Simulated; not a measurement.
# S on the Zn site in Al₂ZnS₄: how the atoms around it move

S on the Zn site in Al₂ZnS₄, a crystal with space group Fd3̄m: charge state +2, in a supercell of 56 atoms. The atoms were relaxed with PBEsol.

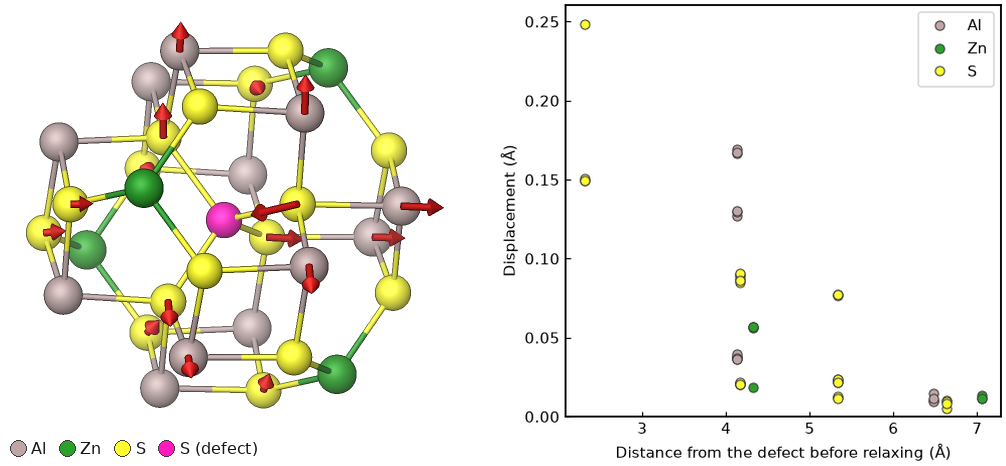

Left: the surroundings of the defect before relaxing, with arrows 6 times as long as the displacements. Right: how far each other atom moves.

The nearest neighbours of the S atom are four S. Some of them move toward it and others away: S from 2.32 Å to 2.03–2.44 Å. The largest displacement of another atom is 0.25 Å; beyond 5.0 Å, half the shortest distance between a defect and its periodic image, no atom moves by more than 0.08 Å.

Cost of the run (relaxation of atoms, PBEsol, Al16Zn7S33, 56 atoms, charge +2, k-mesh 1×1×1, cutoff 420 eV): 96 s of wall time on 4 threads of Arm Neoverse V1, shared host.
